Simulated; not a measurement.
## V_P in BP (F-43m), charge −1

Wanted: the geometry of V_P at charge −1 in BP (F-43m), and the states that it brings. We take a cell of 54 host atoms with 1 P taken out.

Main program and level: unnamed code; plane-wave PAW DFT, r2SCAN; relaxation and single points of a defect supercell at fixed charge in a uniform background.

### 1. Set-up

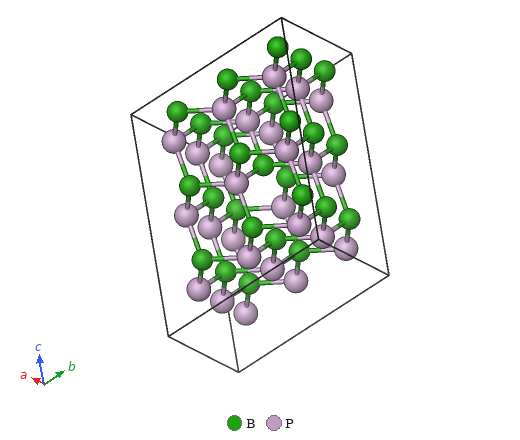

Start, viewed slightly off an axis; boron green, phosphorus pink.

The cell holds 53 atoms: 27 B and 26 P. Cell: a = 9.623 Å, b = 9.623 Å, c = 9.623 Å, α = 60.0°, β = 60.0°, γ = 60.0°. It derives from BP (space group F-43m). Nearest the centre at fractional (0.250, 0.583, 0.583): B34 at 1.96 Å, B28 at 1.96 Å, B16 at 1.96 Å, B32 at 1.96 Å, P21 at 3.21 Å, P15 at 3.21 Å, P13 at 3.21 Å, P11 at 3.21 Å. The cell carries charge −1.

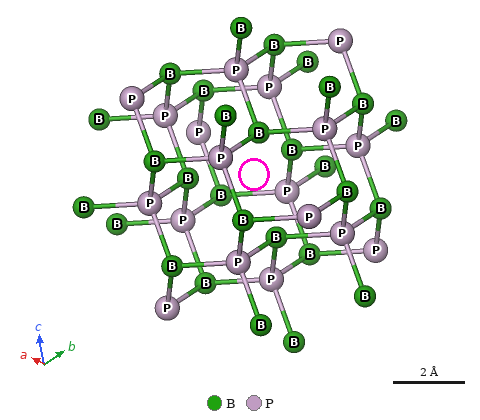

The atoms within 5 Å of the centre. A ring marks the centre wherever it is empty.

As a file:

```xyz
53
Lattice="0.0000 6.8046 6.8046 6.8046 0.0000 6.8046 6.8046 6.8046 0.0000" Properties=species:S:1:pos:R:3 pbc="T T T"
B     0.0000    0.0000    0.0000
P     3.4023    3.4023    3.4023
B     2.2682    2.2682    0.0000
P     5.6705    5.6705    3.4023
B     4.5364    4.5364    0.0000
P     7.9386    7.9386    3.4023
B     2.2682    0.0000    2.2682
P     5.6705    3.4023    5.6705
B     4.5364    2.2682    2.2682
B     6.8046    4.5364    2.2682
P    10.2068    7.9386    5.6705
B     4.5364    0.0000    4.5364
P     7.9386    3.4023    7.9386
B     6.8046    2.2682    4.5364
P    10.2068    5.6705    7.9386
B     9.0727    4.5364    4.5364
P    12.4750    7.9386    7.9386
B     0.0000    2.2682    2.2682
P     3.4023    5.6705    5.6705
B     2.2682    4.5364    2.2682
P     5.6705    7.9386    5.6705
B     4.5364    6.8046    2.2682
P     7.9386   10.2068    5.6705
B     2.2682    2.2682    4.5364
P     5.6705    5.6705    7.9386
B     4.5364    4.5364    4.5364
P     7.9386    7.9386    7.9386
B     6.8046    6.8046    4.5364
P    10.2068   10.2068    7.9386
B     4.5364    2.2682    6.8046
P     7.9386    5.6705   10.2068
B     6.8046    4.5364    6.8046
P    10.2068    7.9386   10.2068
B     9.0727    6.8046    6.8046
P    12.4750   10.2068   10.2068
B     0.0000    4.5364    4.5364
P     3.4023    7.9386    7.9386
B     2.2682    6.8046    4.5364
P     5.6705   10.2068    7.9386
B     4.5364    9.0727    4.5364
P     7.9386   12.4750    7.9386
B     2.2682    4.5364    6.8046
P     5.6705    7.9386   10.2068
B     4.5364    6.8046    6.8046
P     7.9386   10.2068   10.2068
B     6.8046    9.0727    6.8046
P    10.2068   12.4750   10.2068
B     4.5364    4.5364    9.0727
P     7.9386    7.9386   12.4750
B     6.8046    6.8046    9.0727
P    10.2068   10.2068   12.4750
B     9.0727    9.0727    9.0727
P    12.4750   12.4750   12.4750
```

The host's dielectric constants go in as inputs: 9.31 for the electrons alone, 9.42 with the ions, computed on the host (DFPT, PBEsol, on the r2SCAN cell), and a cell off the functional's own equilibrium shifts the ionic part.

The cell's shortest repeat is 9.6 Å.

### 2. Relaxation, r2SCAN

Each atom starts 0.05 Å or so off its site in a random direction: a symmetric start keeps its symmetry, and would miss off-centre moves and Jahn–Teller distortions. Forces are taken on a 2×2×2 shifted mesh. The cell holds 1 electron more than the neutral one, with a uniform background that keeps it neutral on the whole.

qm1.relax/input.yaml reads:

```yaml
crystal:
  lattice:
    - [0.0, 2.26818541, 2.26818541]
    - [2.26818541, 0.0, 2.26818541]
    - [2.26818541, 2.26818541, 0.0]
  atoms:
    - { symbol: B, position: [0.0, 0.0, 0.0] }
    - { symbol: P, position: [0.75, 0.75, 0.75] }
  supercell: [3, 3, 3]
  defects: [{ vacancy: 9 }]
total_charge: -1
basis:
  ecutwfc: 500
  xc_grid: 2
hamiltonian:
  xc: r2scan
  pseudopotentials: { kind: paw, paw: { folder: soft_1 } }
kpoints:
  mp_grid: { grid: [2, 2, 2], shift: [0.5, 0.5, 0.5] }
scf:
  occupations: { method: fixed }
  max_iter: 60
output:
  forces: true
  charged_corrections: { epsilon: 9.31, static_epsilon: 9.42 }
relax:
  f_tol: 0.02
  max_steps: 80
  random_displacement: { amplitude: 0.05, seed: 3613 }
checkpoint:
  write: "../qm1.relax.run"
  compress: false
  write_wavefunctions: true
  write_every: 100000
```

Run with:

```
$ dft run input.yaml --threads 4 --pin off --max-ram 7536MiB --backend cpu --events-out ev --progress --plain --runs-dir out
```

Numbers of over 12 decimals in the logs are rounded to 6 here.

Output:

```text
[... repeated set-up lines and file paths are left out, and long positions are rounded to six places ...]
Engine: dft, x86_64-unknown-linux-gnu
Pseudopotentials: kind: paw
Pseudopotential: B, paw, valence charge 3, recommended cutoff 500 eV (meta_gga), soft_1/B.paw
Pseudopotential: P, paw, valence charge 5, recommended cutoff 500 eV (meta_gga), soft_1/P.paw
Functional definition: r2SCAN
  parameter k0 = 0.174
  parameter k1 = 0.065
  parameter a1 = 4.9479
  exchange = r2scan_x(k0 = k0, k1 = k1, a1 = a1)
  correlation = r2scan_c
Crystal: 53 atoms, lattice volume = 630.129 Å³
Basis set: ecut = 500 eV, 16049 PW (Γ), exchange–correlation on 144×144×144 points (8 copies of the dense FFT grid, shifted against one another)
Bands: 159, of which v1, the nominal top of the filled ones, is band 106 counted from 1 (105 counted from 0)
Symmetry: 1 space group operations
k-points: 4 of 8 (time reversal used)
Non-local potential: B, projectors of the file, l = 0: 2, l = 1: 2, l = 2: 1
Non-local potential: P, projectors of the file, l = 0: 2, l = 1: 2, l = 2: 1
PAW form: soft (Blöchl's): semilocal exchange-correlation on the pseudo side does not see the compensation charge
PAW frozen core: B, regenerated for the run's functional (the file was generated under x = pbe(κ = 0.804, μ = 0.219515), c = pbe(β = 0.066725))
PAW frozen core: P, regenerated for the run's functional (the file was generated under x = pbe(κ = 0.804, μ = 0.219515), c = pbe(β = 0.066725))
PAW one-centre angular grid: B, 302 points (default); XC on 223 of its mesh's 2233 points in the sphere
PAW one-centre angular grid: P, 302 points (default); XC on 160 Gauss nodes
Initial density: superposition of atomic densities (chi_scale 0.1, normalization cell, long waves kept (reshape's long-wave potential 0.02 eV rms))
Initial wavefunctions: pseudopotential atomic-orbital guess
Functional: x = r2scan, c = r2scan; τ floored in thin density (d = 2e-4 eV/Å³)
SCF iter   1: F=—  HF=-23983.541586 eV  |F-HF|=—  |Δ(HF+E_count)|=         —  Δρ=8.41e-2  dr2=4.76e1  dr2_τ=5.53e0  ethr=3.10e-3  ⟨swp⟩=5.5  Hψ=2410  notcnv=0  defer=197
preconditioner: auto → Resta (q_TF=auto, 2.275 Å⁻¹)  ε∞=4.5  [insulator: Δε(μ)=0.175 eV  Ē_g=11.536 eV  n_scr=136 (ndim 8)  ℏωp=21.5 eV  f_vac=0.000  ε∞_Penn≈4.5]
SCF iter   2: F=—  HF=-23974.874090 eV  |F-HF|=—  |Δ(HF+E_count)|=    8.67e0  Δρ=4.19e-2  dr2=1.04e1  dr2_τ=2.26e-1  ethr=3.10e-3  ⟨swp⟩=3.0  Hψ=1117  notcnv=0  defer=203
SCF iter   3: F=—  HF=-23973.861784 eV  |F-HF|=—  |Δ(HF+E_count)|=    1.01e0  Δρ=8.12e-3  dr2=4.44e-1  dr2_τ=1.49e-2  ethr=3.10e-3  ⟨swp⟩=3.0  Hψ=896  notcnv=0  defer=197
SCF iter   4: F=—  HF=-23973.889862 eV  |F-HF|=—  |Δ(HF+E_count)|=   2.81e-2  Δρ=1.49e-3  dr2=1.47e-2  dr2_τ=7.86e-4  ethr=2.09e-4  ⟨swp⟩=3.2  Hψ=889  notcnv=0  defer=204
SCF iter   5: F=—  HF=-23973.894303 eV  |F-HF|=—  |Δ(HF+E_count)|=   4.44e-3  Δρ=6.75e-4  dr2=8.03e-3  dr2_τ=2.60e-4  ethr=6.95e-6  ⟨swp⟩=3.2  Hψ=881  notcnv=0  defer=204
SCF iter   6: F=—  HF=-23973.893311 eV  |F-HF|=—  |Δ(HF+E_count)|=   9.93e-4  Δρ=1.30e-4  dr2=1.49e-4  dr2_τ=7.32e-6  ethr=3.79e-6  ⟨swp⟩=2.2  Hψ=765  notcnv=0  defer=204
SCF iter   7: F=—  HF=-23973.893349 eV  |F-HF|=—  |Δ(HF+E_count)|=   3.85e-5  Δρ=4.07e-5  dr2=1.56e-5  dr2_τ=5.21e-7  ethr=7.01e-8  ⟨swp⟩=3.2  Hψ=984  notcnv=0  defer=204
SCF iter   8: F=-23973.893356 eV  HF=-23973.893357 eV  |F-HF|=4.19e-7  |Δ(HF+E_count)|=   7.69e-6  Δρ=1.51e-5  dr2=3.23e-6  dr2_τ=1.10e-7  ethr=4.72e-9  ⟨swp⟩=5.8  Hψ=1987  notcnv=0
SCF 1 converged in 8 iterations: F = -23973.893356 eV  dr2 = 3.23e-6
  greatest PAW one-centre occupation: 0.765 electrons in one spin orbital (limit 2), on the P atom at site 28 (counted from 0), in its partial waves of l = 0
relax step   1: F+E_penalty+E_count = -23973.89335633 eV  Δ(F+E_penalty+E_count) = +0.000e0 eV  max|allowed force component| = 2.805e0 eV/Å  Δτ_max = 0.0000 Å  (8 SCF iters, dr2 threshold 1.00e-5 eV, accepted)
[... the SCF cycles and remarks between the steps are left out from here to the last step ...]
relax step   2: F+E_penalty+E_count = -23975.22509810 eV  Δ(F+E_penalty+E_count) = -1.332e0 eV  max|allowed force component| = 1.359e0 eV/Å  Δτ_max = 0.0870 Å  (5 SCF iters, dr2 threshold 1.00e-4 eV, accepted)
relax step   3: F+E_penalty+E_count = -23975.65601126 eV  Δ(F+E_penalty+E_count) = -4.309e-1 eV  max|allowed force component| = 1.069e-1 eV/Å  Δτ_max = 0.1243 Å  (5 SCF iters, dr2 threshold 1.00e-4 eV, accepted)
relax step   4: F+E_penalty+E_count = -23975.65490466 eV  Δ(F+E_penalty+E_count) = +1.107e-3 eV  max|allowed force component| = 1.375e-1 eV/Å  Δτ_max = 0.0541 Å  (6 SCF iters, dr2 threshold 7.15e-7 eV, rejected (line search))
relax step   5: F+E_penalty+E_count = -23975.65771511 eV  Δ(F+E_penalty+E_count) = -1.704e-3 eV  max|allowed force component| = 5.275e-2 eV/Å  Δτ_max = 0.0270 Å  (7 SCF iters, accepted)
relax step   6: F+E_penalty+E_count = -23975.65745414 eV  Δ(F+E_penalty+E_count) = +2.610e-4 eV  max|allowed force component| = 5.769e-2 eV/Å  Δτ_max = 0.0317 Å  (7 SCF iters, rejected (line search))
SCF iter   1: F=—  HF=-23975.659167 eV  |F-HF|=—  |Δ(HF+E_count)|=         —  Δρ=5.99e-4  dr2=2.60e-3  dr2_τ=1.13e-3  ethr=1.22e-5  ⟨swp⟩=5.8  Hψ=1294  notcnv=0  defer=204
SCF iter   2: F=—  HF=-23975.659227 eV  |F-HF|=—  |Δ(HF+E_count)|=   5.98e-5  Δρ=3.06e-4  dr2=5.66e-4  dr2_τ=2.94e-6  ethr=1.23e-6  ⟨swp⟩=2.0  Hψ=824  notcnv=0  defer=204
SCF iter   3: F=—  HF=-23975.659099 eV  |F-HF|=—  |Δ(HF+E_count)|=   1.28e-4  Δρ=5.14e-5  dr2=3.10e-5  dr2_τ=1.46e-6  ethr=2.67e-7  ⟨swp⟩=3.0  Hψ=774  notcnv=0  defer=204
SCF iter   4: F=—  HF=-23975.658908 eV  |F-HF|=—  |Δ(HF+E_count)|=   1.91e-4  Δρ=1.91e-5  dr2=2.37e-6  dr2_τ=1.19e-7  ethr=1.46e-8  ⟨swp⟩=3.5  Hψ=903  notcnv=0  defer=204
SCF iter   5: F=—  HF=-23975.658909 eV  |F-HF|=—  |Δ(HF+E_count)|=   1.33e-6  Δρ=6.97e-6  dr2=2.89e-7  dr2_τ=7.83e-9  ethr=1.12e-9  ⟨swp⟩=2.5  Hψ=770  notcnv=0  defer=204
SCF iter   6: F=-23975.658910 eV  HF=-23975.658910 eV  |F-HF|=3.22e-8  |Δ(HF+E_count)|=   2.44e-7  Δρ=1.88e-6  dr2=6.29e-8  dr2_τ=2.50e-9  ethr=4.72e-11  ⟨swp⟩=6.0  Hψ=2090  notcnv=0
SCF 7 converged in 6 iterations: F = -23975.658910 eV  dr2 = 6.29e-8
relax step   7: F+E_penalty+E_count = -23975.65890955 eV  Δ(F+E_penalty+E_count) = -1.194e-3 eV  max|allowed force component| = 5.116e-3 eV/Å  Δτ_max = 0.0156 Å  (6 SCF iters, accepted)
NSCF: frozen V_eff on 4 k-points
the band table was solved once a step of the walk had ended and its energy, with any forces and stress, was formed, with the checks that follow a solve (3948 applications of the Hamiltonian). They found nothing against the state; [...]
iter 1 solved again at ethr=2.97e-11 eV; its pass at ethr=3.10e-3 eV (dr2=6.29e-8 eV) is discarded
SCF iter   1: F=—  HF=-23975.658910 eV  |F-HF|=—  |Δ(HF+E_count)|=         —  Δρ=1.88e-6  dr2=6.29e-8  dr2_τ=2.50e-9  ethr=2.97e-11  ⟨swp⟩=1.0  Hψ=1768  notcnv=0
SCF iter   2: F=-23975.658910 eV  HF=-23975.658910 eV  |F-HF|=6.61e-9  |Δ(HF+E_count)|=   2.04e-9  Δρ=9.84e-7  dr2=7.10e-9  dr2_τ=4.75e-10  ethr=2.97e-11  ⟨swp⟩=5.0  Hψ=1613  notcnv=0
SCF 8 converged in 2 iterations: F = -23975.658910 eV  dr2 = 7.10e-9
NSCF: frozen V_eff on 4 k-points
the band table was solved once a step of the walk had ended and its energy, with any forces and stress, was formed, with the checks that follow a solve (2470 applications of the Hamiltonian). They found nothing against the state; [...]
SCF converged after 2 iterations
Free energy (F): -23975.658910 eV
Harris-Foulkes:  -23975.658910 eV  (|F-HF|=6.61e-9)
Internal energy: -23975.658910 eV  (E = F + TS)
E sigma→0 (E₀):  -23975.658910 eV
Fermi energy:    10.237341 eV
--- Per-component energies (eV) ---
  E_band       = 436.166105
  E_kinetic    = 3193.730696
  E_local      = -1831.138226  (includes V_loc(G=0)·N_el)
  E_nonlocal   = 1022.391245
  E_hartree    = 536.243409
  E_xc         = -2676.610952
  E_vxc        = -2883.658037  (∫ρ·V_xc dr)
  E_paw        = -16866.362845  (= ΣΔE_a)
  E_vpaw       = -268.978310  (= ΣTr[D̂ρ^β])
  E_aug_tail   = 0.000007  (compensation charges beyond the density's cutoff)
  E_vtau       = 131.331965  (kinetic-family band-sum trace: ∫τ·v_τ [+ j·A + Jᵃ·Aᵃ] dr)
  E_ewald      = -7351.052406
  E_core_change = -2.859838  (= ΣΔE_core)
  E_smearing   = -0.000000  (= −TS)
  E_closure    = 0.000000  (closes the sum)
  E_deformation_potential = -15.860424  (in the stress; not in F)
  Σ components = -23975.658910   (vs F -23975.658910, Δ=0.00e0)
--- Forces (eV/Å), atoms counted from 1 ---
  atom   1  B     -0.00002114    -0.00003345     0.00011236
  atom   2  P     -0.00031226     0.00120852     0.00063647
  [... 5 atoms left out ...]
  atom   8  P     -0.00094069    -0.00067551     0.00160086
  [... 2 atoms left out ...]
  atom  11  P     -0.00109184    -0.00137620     0.00023534
  [... 1 atom left out ...]
  atom  13  P     -0.00081537    -0.00146829     0.00029863
  [... 1 atom left out ...]
  atom  15  P     -0.00071202    -0.00014240    -0.00106402
  atom  16  B      0.00469928    -0.00459568    -0.00502357
  [... 4 atoms left out ...]
  atom  21  P      0.00097142    -0.00143039     0.00018050
  [... 3 atoms left out ...]
  atom  25  P      0.00012954    -0.00065114    -0.00141374
  [... 2 atoms left out ...]
  atom  28  B      0.00096103    -0.00166693     0.00186388
  [... 3 atoms left out ...]
  atom  32  B     -0.00111378     0.00050629     0.00047446
  [... 1 atom left out ...]
  atom  34  B     -0.00297668    -0.00230252    -0.00248418
  [... 19 atoms left out ...]
  max |Σ_I F_I| component: 4.33e-3 eV/Å
--- Charged-cell corrections in eV (Makov–Payne, q = -1.000 e, ε = 9.420) ---
  F (periodic)     = -23975.658910  (uncorrected; the corrections below are reported, never added to it)
  E_corr1          = +0.257494  (monopole, q²α_M/2εL)
  F Makov-Payne    = -23975.401415  (F + E_corr1; no measured alignment; for a localised charge, not one spread in a band: unchecked)
  no potential alignment in this run, which stands beside a crystal: run the host's input off dft write-host-input, and read the two finished runs by dft place-levels (neither reads a slab, a wire or a sheet, whose cell leaves a vacuum)
--- Band table (eV) ---
  k-point 0: bands = ["-7.2687", "-6.2464", "-5.6254", "-5.6252", [... 151 left out ...] "15.1221", "15.4468", "15.4469", "15.7061"]
  k-point 1: bands = ["-6.9357", "-6.5832", "-6.2384", "-5.9410", [... 151 left out ...] "15.1657", "15.2546", "15.2975", "15.4600"]
  [... further k-points left out ...]
--- Relaxed structure (7 steps of the walk, 5 accepted, 0 SCFs on fresh bases) ---
  F+E_penalty+E_count = -23975.65890955 eV   max|allowed force component| = 5.116e-3 eV/Å
  atoms:
    - { symbol: B, position: [-0.000384, -0.000671, 6.604662660817116e-5] }
    - { symbol: P, position: [0.249878, 0.249031, 0.249760] }
    [... 5 atoms left out ...]
    - { symbol: P, position: [0.249560, 0.582408, 0.253309] }
    [... 2 atoms left out ...]
    - { symbol: P, position: [0.250150, 0.582990, 0.914237] }
    [... 1 atom left out ...]
    - { symbol: P, position: [0.249813, 0.912250, 0.253339] }
    [... 1 atom left out ...]
    - { symbol: P, position: [0.250151, 0.913489, 0.583732] }
    - { symbol: B, position: [-0.014508, 0.670417, 0.671146] }
    [... 4 atoms left out ...]
    - { symbol: P, position: [0.579424, 0.252552, 0.583415] }
    [... 3 atoms left out ...]
    - { symbol: P, position: [0.579400, 0.582672, 0.253326] }
    [... 2 atoms left out ...]
    - { symbol: B, position: [0.337688, 0.317954, 0.671292] }
    [... 3 atoms left out ...]
    - { symbol: B, position: [0.337638, 0.670516, 0.318820] }
    [... 1 atom left out ...]
    - { symbol: B, position: [0.341069, 0.673910, 0.674653] }
    [... 19 atoms left out ...]
```

The job ended after 3.3 min (4 threads of Intel Xeon Platinum 8259CL at 2.50GHz (Skylake/Cascade Lake), shared host; peak memory 3 GiB).

Step by step:

| step | energy less that of the first step (eV) | largest force component (eV/Å) |
| --- | --- | --- |
| 1 | 0.0000 | 2.8046 |
| 2 | -1.3317 | 1.3590 |
| 3 | -1.7627 | 0.1069 |
| 4 | -1.7615 | 0.1375 |
| 5 | -1.7644 | 0.0527 |
| 6 | -1.7641 | 0.0577 |
| 7 | -1.7656 | 0.0051 |

Relaxation steps 4, 6 were tried and not accepted.

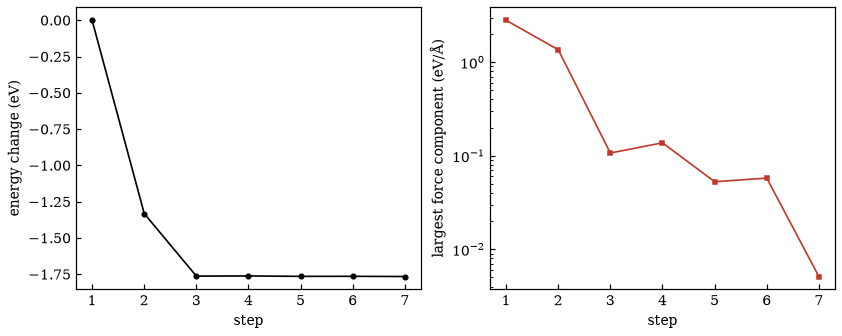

Energy and largest force along the relaxation.

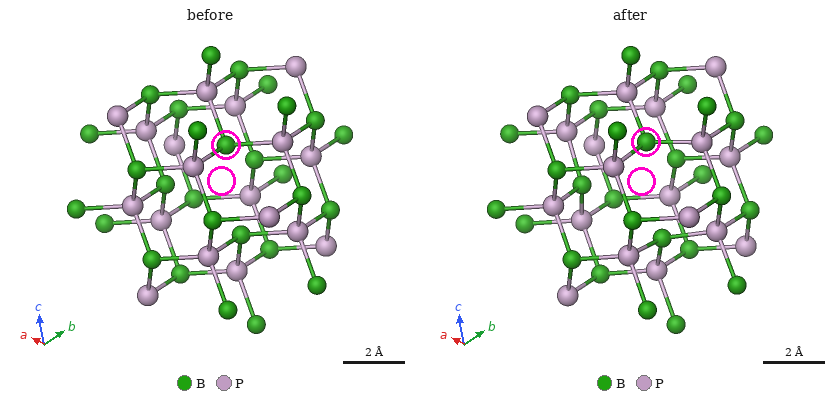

Before and after: the atoms that start within 5 Å of the centre. B34, which moves most, is ringed if it is among them. A ring with no atom in it marks the empty centre.

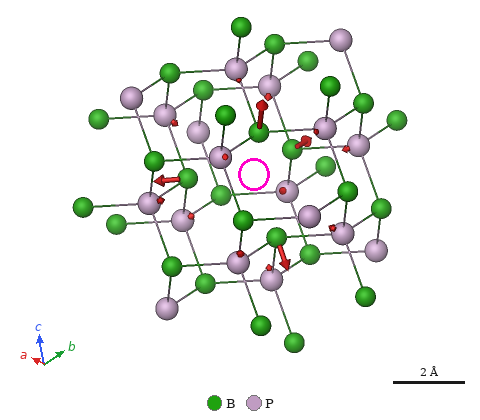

Displacements in the relaxation from the typed sites near the centre, exaggerated, the mean shift taken out; the longest in the cell stands for 0.19 Å. A ring marks the centre wherever it is empty.

The atoms that moved most (Å, from the sites as typed, ahead of the random displacement, the mean shift of all atoms taken out):

| atom | dx | dy | dz | length |
| --- | --- | --- | --- | --- |
| B34 | 0.108 | 0.108 | 0.108 | 0.187 |
| B28 | -0.069 | 0.062 | -0.069 | 0.116 |
| B32 | -0.068 | -0.069 | 0.061 | 0.115 |
| B16 | 0.060 | -0.067 | -0.067 | 0.113 |
| P47 | -0.026 | -0.003 | 0.023 | 0.034 |
| P51 | -0.026 | 0.023 | -0.003 | 0.034 |
| P25 | 0.022 | -0.003 | -0.025 | 0.034 |
| P13 | -0.003 | 0.022 | -0.025 | 0.034 |

The largest force component ends at 0.0051 eV/Å, within the tolerance of 0.02 eV/Å. The energy fell by 1.77 eV, counted from the randomly displaced start.

Neighbours of the ideal centre at the end:

| atom | distance (Å) |
| --- | --- |
| B16 | 2.078 |
| B32 | 2.078 |
| B28 | 2.085 |
| B34 | 2.145 |
| P13 | 3.170 |
| P51 | 3.171 |
| P25 | 3.173 |
| P47 | 3.175 |
| P21 | 3.177 |
| P6 | 3.178 |
| P15 | 3.180 |
| P27 | 3.182 |
| P8 | 3.182 |
| P45 | 3.183 |
| P11 | 3.183 |
| P4 | 3.186 |

[end of part 1 of 2]

[Logs are printed without paths, hosts, clocks, repeated set-up lines and the standing remarks that a program may print on its own settings, such as how far it seeks lower states.]

[Hosts, paths, dates, database ids (printed as entryN), source tags and the programs' standing remarks are cut or masked in the printed files.]

[A defect's name tells the site on which it was built; relaxed atoms can leave that site.]

[For some hosts the program warned that the k-mesh of the response run may be too coarse for force constants and the static dielectric constant; such warnings are not shown here.]
